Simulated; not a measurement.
**NaVF3: what changed settings do**

The task: vary one input for NaVF3 at random, run each variation, and where one fails, undo its changes one group at a time.

Computed with an electronic-structure code (DFT PBE, scalar-relativistic, plane waves, PAW for the reference; the trials change it, as their inputs show, unless a step's input says otherwise).

1 further run of the same task is left out (set aside as unsound or not needed).

## (1) The starting structure

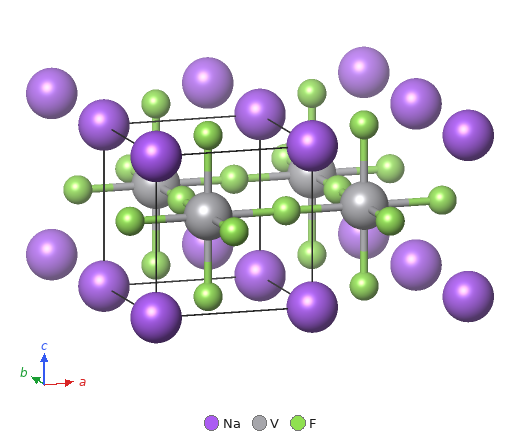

The starting structure, seen slightly off an axis (sodium purple, vanadium grey, fluorine green). 2×2×1 cells are drawn. Atoms on the faces are drawn again on the opposite ones.

As a file:

```
Na V F
1.0
     4.16784    0.00000    0.00000
     0.00000    4.16784    0.00000
     0.00000    0.00000    4.16784
Na V F
1 1 3
Direct
  0.00000 0.00000 0.00000
  0.50000 0.50000 0.50000
  0.00000 0.50000 0.50000
  0.50000 0.00000 0.50000
  0.50000 0.50000 0.00000
```

Source of the structure: the Materials Project (structure only). It is taken as it stands there.

## (2) The reference run

File input.yaml:

```yaml
crystal:
  lattice:
    - [4.167837, 0.0, 0.0]
    - [0.0, 4.167837, 0.0]
    - [0.0, 0.0, 4.167837]
  atoms:
    - { symbol: Na, position: [0.0, 0.0, 0.0] }
    - { symbol: V, position: [0.5, 0.5, 0.5], spin: 2.0 }
    - { symbol: F, position: [0.0, 0.5, 0.5] }
    - { symbol: F, position: [0.5, 0.0, 0.5] }
    - { symbol: F, position: [0.5, 0.5, 0.0] }
basis:
  ecutwfc: 420
kpoints:
  mp_grid: { grid: [4, 4, 4] }
hamiltonian:
  xc: pbe
scf:
  occupations: { method: gaussian, width: 0.1 }
  lower_state_search: "off"
output:
  forces: true
  stress: true
  eigenvalues: true
  populations: true
magnetization:
  spin_polarized: true
```

The run is started by

```console
dft run input.yaml --threads 1 --pin off --max-ram 1331MiB --backend cpu --events-out ev --progress --plain --runs-dir out
```

Log:

```text
Warning: RAYON_NUM_THREADS=1 ignored (pool sized by the plan → 1); use --threads N
Engine: dft, x86_64-unknown-linux-gnu
Pseudopotentials: kind: paw
Pseudopotential: Na, paw, valence charge 9, recommended cutoff 420 eV (normal), Na.paw
Pseudopotential: V, paw, valence charge 13, recommended cutoff 420 eV (normal), V.paw
Pseudopotential: F, paw, valence charge 7, recommended cutoff 420 eV (normal), F.paw
Functional definition: PBE
  parameter kappa = 0.804
  parameter beta = 0.06672455060314922
  exchange = pbe_x(kappa = kappa, mu = beta*pi^2/3)
  correlation = pbe_c(beta = beta)
Crystal: 5 atoms, lattice volume = 72.399 Å³
Basis set: ecut = 420 eV, 1365 PW (Γ), exchange–correlation on 60×60×60 points (8 copies of the dense FFT grid, shifted against one another)
Bands: 28, of which v1, the nominal top of the filled ones, is band 22 counted from 1 (21 counted from 0)
Symmetry: 48 space group operations
Space group: Pm-3m (ITA 221), of the structure as read, at distance tolerance 4.2e-5 Å
Magnetic group: BNS 221.92 (UNI 1594), of the structure as read, at distance tolerance 4.2e-5 Å
k-points: 10 of 64
Non-local potential: Na, projectors of the file, l = 0: 3, l = 1: 2, l = 2: 1
Non-local potential: V, projectors of the file, l = 0: 3, l = 1: 2, l = 2: 3, l = 3: 1
Non-local potential: F, projectors of the file, l = 0: 2, l = 1: 2, l = 2: 1
PAW form: soft (Blöchl's): semilocal exchange-correlation on the pseudo side does not see the compensation charge
PAW one-centre angular grid: Na, 110 points (default); XC on 64 Gauss nodes
PAW one-centre angular grid: V, 590 points (default); XC on 64 Gauss nodes
PAW one-centre angular grid: F, 110 points (default); XC on 64 Gauss nodes
Initial density: superposition of atomic densities (chi_scale 0.1, normalization cell, long waves kept (reshape's long-wave potential 0.02 eV rms))
Starting moments: Σ|m| = 2 μB on 1 of 5 sites
Initial wavefunctions: pseudopotential atomic-orbital guess
Functional: x = pbe(κ = 0.804, μ = 0.2195149727645171), c = pbe(β = 0.06672455060314922)
SCF iter   1: F=—  HF=-6839.904003 eV  |F-HF|=—  |Δ(HF+E_count)|=         —  Δρ=2.06e-1 (↑2.06e-1 ↓1.91e-1)  dr2=1.22e2  dr2_m=4.94e-1  M=2.919 μB ∫|m|=2.964 μB  β_m=1.00  ethr=3.10e-3  ⟨swp⟩=5.2  Hψ=2114  notcnv=0
preconditioner: auto → Kerker (q_TF=auto, 2.501 Å⁻¹)  [metal: Δε(μ)=0.034 eV  Ē_g=10.181 eV  σ=0.100 eV  W_gap=0.19  n_scr=18 (ndim 8)  ℏωp=22.7 eV  f_vac=0.013  D(μ)=7.82/eV (n_scr^D=92)]
spin=Collinear: Kerker preconditioning applied to the charge; magnetization (m = ρ↑ − ρ↓) channel mixes plain (no charge-response kernel on spin).
SCF iter   2: F=—  HF=-6828.223263 eV  |F-HF|=—  |Δ(HF+E_count)|=    1.17e1  Δρ=4.98e-2 (↑4.98e-2 ↓4.96e-2)  dr2=2.58e0  dr2_m=5.56e-1  M=2.964 μB ∫|m|=2.994 μB  β_m=1.00  ethr=3.10e-3  ⟨swp⟩=3.9  Hψ=1477  notcnv=0  defer=19
SCF iter   3: F=—  HF=-6828.140958 eV  |F-HF|=—  |Δ(HF+E_count)|=   8.23e-2  Δρ=2.82e-2 (↑2.82e-2 ↓2.41e-2)  dr2=1.28e0  dr2_m=3.11e-2  M=2.969 μB ∫|m|=3.018 μB  β_m=1.00  ethr=3.10e-3  ⟨swp⟩=2.5  Hψ=1226  notcnv=0  defer=24
SCF iter   4: F=—  HF=-6828.006597 eV  |F-HF|=—  |Δ(HF+E_count)|=   1.34e-1  Δρ=1.45e-2 (↑1.45e-2 ↓1.31e-2)  dr2=3.78e-1  dr2_m=1.71e-3  M=2.969 μB ∫|m|=3.023 μB  β_m=0.30  ethr=2.99e-3  ⟨swp⟩=2.1  Hψ=1153  notcnv=0  defer=26
Mixer restart at iter 4: flushing history
spin-set hold released at iteration 4 (site moments contracting): the magnetisation degrees of freedom join the quasi-Newton model from the next iteration; the mixer history was flushed
SCF iter   5: F=—  HF=-6827.993145 eV  |F-HF|=—  |Δ(HF+E_count)|=   1.35e-2  Δρ=6.71e-3 (↑6.71e-3 ↓6.29e-3)  dr2=1.16e-1  dr2_m=2.55e-4  M=2.969 μB ∫|m|=3.019 μB  β_m=0.46  ethr=8.80e-4  ⟨swp⟩=2.5  Hψ=899  notcnv=0  defer=26
SCF iter   6: F=—  HF=-6828.043788 eV  |F-HF|=—  |Δ(HF+E_count)|=   5.06e-2  Δρ=3.32e-3 (↑3.32e-3 ↓2.95e-3)  dr2=3.74e-2  dr2_m=2.21e-4  M=2.969 μB ∫|m|=3.016 μB  β_m=0.72  ethr=2.69e-4  ⟨swp⟩=2.6  Hψ=1009  notcnv=0  defer=27
SCF iter   7: F=—  HF=-6828.056360 eV  |F-HF|=—  |Δ(HF+E_count)|=   1.26e-2  Δρ=1.09e-3 (↑1.05e-3 ↓1.09e-3)  dr2=4.38e-3  dr2_m=9.07e-6  M=2.969 μB ∫|m|=3.015 μB  β_m=0.86  ethr=8.71e-5  ⟨swp⟩=2.1  Hψ=957  notcnv=0  defer=27
SCF iter   8: F=—  HF=-6828.058740 eV  |F-HF|=—  |Δ(HF+E_count)|=   2.38e-3  Δρ=3.43e-4 (↑3.39e-4 ↓3.43e-4)  dr2=3.34e-4  dr2_m=4.18e-6  M=2.969 μB ∫|m|=3.015 μB  β_m=0.87  ethr=1.02e-5  ⟨swp⟩=2.2  Hψ=847  notcnv=0  defer=27
SCF iter   9: F=—  HF=-6828.059124 eV  |F-HF|=—  |Δ(HF+E_count)|=   3.84e-4  Δρ=7.41e-5 (↑7.41e-5 ↓7.34e-5)  dr2=1.20e-5  dr2_m=2.17e-7  M=2.969 μB ∫|m|=3.015 μB  β_m=0.93  ethr=7.78e-7  ⟨swp⟩=2.0  Hψ=922  notcnv=0  defer=27
SCF iter  10: F=—  HF=-6828.058298 eV  |F-HF|=—  |Δ(HF+E_count)|=   8.26e-4  Δρ=5.02e-5 (↑5.02e-5 ↓4.13e-5)  dr2=4.03e-6  dr2_m=1.13e-7  M=2.969 μB ∫|m|=3.015 μB  β_m=0.97  ethr=2.78e-8  ⟨swp⟩=2.0  Hψ=975  notcnv=0  defer=27
SCF iter  11: F=—  HF=-6828.058306 eV  |F-HF|=—  |Δ(HF+E_count)|=   8.39e-6  Δρ=1.90e-5 (↑1.90e-5 ↓1.25e-5)  dr2=3.71e-7  dr2_m=3.65e-8  M=2.969 μB ∫|m|=3.015 μB  β_m=0.92  ethr=9.38e-9  ⟨swp⟩=2.0  Hψ=938  notcnv=0  defer=27
iter 12 met the thresholds in force, and the SCF goes on: an eigenvalue changes by 0.53 meV, over its tolerance of 0.50 meV (output.eigenvalues, Limitations)
SCF iter  12: F=-6828.058307 eV  HF=-6828.058307 eV  |F-HF|=1.63e-8  |Δ(HF+E_count)|=   6.84e-7  Δρ=7.27e-6 (↑7.27e-6 ↓5.56e-6)  dr2=7.65e-8  dr2_m=2.73e-9  M=2.969 μB ∫|m|=3.015 μB  β_m=0.96  ethr=2.33e-10  ⟨swp⟩=8.8  Hψ=2352  notcnv=0
SCF iter  13: F=-6828.058307 eV  HF=-6828.058307 eV  |F-HF|=5.77e-9  |Δ(HF+E_count)|=   1.73e-8  Δρ=1.11e-6 (↑1.11e-6 ↓1.11e-6)  dr2=1.07e-8  dr2_m=2.44e-11  M=2.969 μB ∫|m|=3.015 μB  ethr=1.78e-10  ⟨swp⟩=2.4  Hψ=1865  notcnv=0
SCF 1 converged in 13 iterations: F = -6828.058307 eV  dr2 = 1.07e-8
SCF converged after 13 iterations
an eigenvalue changed by more than its tolerance at an iteration that met the thresholds in force, so the SCF went on 1 time: the last check found none over its tolerance
Magnetization: 2.9688 μB (22.9844 up, 20.0156 down)
Absolute magnetization: 3.0175 μB (∫|ρ↑−ρ↓|, with the PAW one-centre terms)
Spin contamination: 0.0039 ħ² per cell (⟨S²⟩ above its minimum at these occupations)
Per-site moments (μB) at R_I (Å): [(0.0013296655317269752, 1.215681144801831), (2.2143601784856384, 0.8596163812500001), (0.03147403977723411, 0.8596163812500001), (0.031474039777233453, 0.8596163812500001), (0.03147403977723351, 0.8596163812500001)]
Free energy (F): -6828.058307 eV
Harris-Foulkes:  -6828.058307 eV  (|F-HF|=5.77e-9)
Internal energy: -6828.055006 eV  (E = F + TS)
E sigma→0 (E₀):  -6828.056656 eV
Entropy (-TS):   -0.003301 eV (-0.660 meV/atom)
Fermi energy:    7.358775 eV
--- Per-component energies (eV) ---
  E_band       = -591.497682
  E_kinetic    = 1073.743237
  E_local      = -4545.933054  (includes V_loc(G=0)·N_el)
  E_nonlocal   = 297.432759
  E_hartree    = 1772.704384
  E_xc         = -406.833023
  E_vxc        = -519.397818  (∫ρ·V_xc dr)
  E_paw        = -1982.463488  (= ΣΔE_a)
  E_vpaw       = -442.760819  (= ΣTr[D̂ρ^β])
  E_aug_tail   = 0.006624  (compensation charges beyond the density's cutoff)
  E_ewald      = -3036.712445
  E_smearing   = -0.003301  (= −TS)
  E_closure    = -0.000000  (closes the sum)
  Σ components = -6828.058307   (vs F -6828.058307, Δ=0.00e0)
--- Forces (eV/Å), atoms counted from 1 ---
  atom   1  Na    -0.00000000     0.00000000     0.00000000
  atom   2  V      0.00000000     0.00000000    -0.00000000
  atom   3  F      0.00000000    -0.00000000     0.00000000
  atom   4  F     -0.00000000    -0.00000000     0.00000000
  atom   5  F      0.00000000     0.00000000    -0.00000000
  max |Σ_I F_I| component: 1.32e-28 eV/Å
--- Stress (GPa, compression-positive) ---
       -2.432386      -0.000000       0.000000
       -0.000000      -2.432386       0.000000
       -0.000000       0.000000      -2.432386
  P = ⅓ Tr σ = -2.4324 GPa (-24.324 kbar)
--- Band table (eV; the first three rows and the last of 20) ---
  k-point 0 ↑: bands = ["-57.9556", "-47.1529", "-31.8854", "-31.8854", "-31.8854", "-19.0553", "-19.0553", "-19.0553", "-18.4783", "-18.0874", "-18.0874", "-0.5826", "-0.5826", "-0.5826", "0.8076", "0.8076", "0.8076", "0.9219", "0.9219", "0.9219", "6.2377", "6.2377", "6.2377", "6.8520", "8.1334", "8.1334", "14.5151", "14.5151"]
  k-point 1 ↑: bands = ["-57.9555", "-47.1528", "-31.8986", "-31.8851", "-31.8851", "-19.0722", "-19.0550", "-19.0550", "-18.3945", "-18.0852", "-18.0661", "-0.8299", "-0.4856", "-0.4856", "0.3980", "0.5955", "0.5955", "0.7384", "0.8857", "0.8857", "6.2528", "6.5442", "6.5442", "7.6341", "8.1455", "8.7469", "12.3556", "15.0295"]
  k-point 2 ↑: bands = ["-57.9553", "-47.1528", "-31.9118", "-31.8848", "-31.8848", "-19.0877", "-19.0547", "-19.0547", "-18.3138", "-18.0830", "-18.0418", "-1.1225", "-0.3327", "-0.3327", "0.0233", "0.3087", "0.3087", "0.6715", "0.8824", "0.8824", "6.2680", "6.8441", "6.8441", "8.1567", "8.6705", "9.4528", "10.6690", "15.6449"]
  k-point 9 ↓: bands = ["-55.3427", "-47.1521", "-29.3489", "-29.3489", "-29.3489", "-19.0597", "-19.0597", "-19.0597", "-17.9505", "-17.9505", "-17.9505", "-1.5610", "-0.6065", "-0.6065", "-0.4869", "-0.4869", "-0.4869", "1.3953", "1.3953", "1.3953", "10.2244", "10.2244", "10.2244", "10.9565", "11.3720", "11.3720", "13.9091", "13.9091"]
--- Löwdin populations: 5 sites ---
  site symbol       q [e]    m [muB]
     0     Na      8.2098    -0.0002
     1      V     11.8506     2.8800
     2      F      7.6069     0.0247
     3      F      7.6069     0.0247
     4      F      7.6069     0.0247
  spilling = 0.002766 (of n_electrons = 43.000000)
```

Wall time 9 s (1 thread of an x86-64 CPU, shared host); peak memory 0.35 GiB.

Per atom:

```csv
atom,moment in the atom's sphere (μB),Löwdin electrons
Na1,0.00,8.21
V2,2.21,11.85
F3,0.03,7.61
F4,0.03,7.61
F5,0.03,7.61
```

Result: -1365.6113 eV/atom at zero smearing, pressure -2.43 GPa and no gap on the mesh. Site moments in spheres: V +2.21 μB; cell moment 2.97 μB.

These settings were drawn at random to show what each does; none of the numbers is a converged property of the crystal. Energies are extrapolated to zero smearing. Many trials also carry a cap on SCF cycles, which stays when other changes are undone.

(Continued in part 2 of 4.)
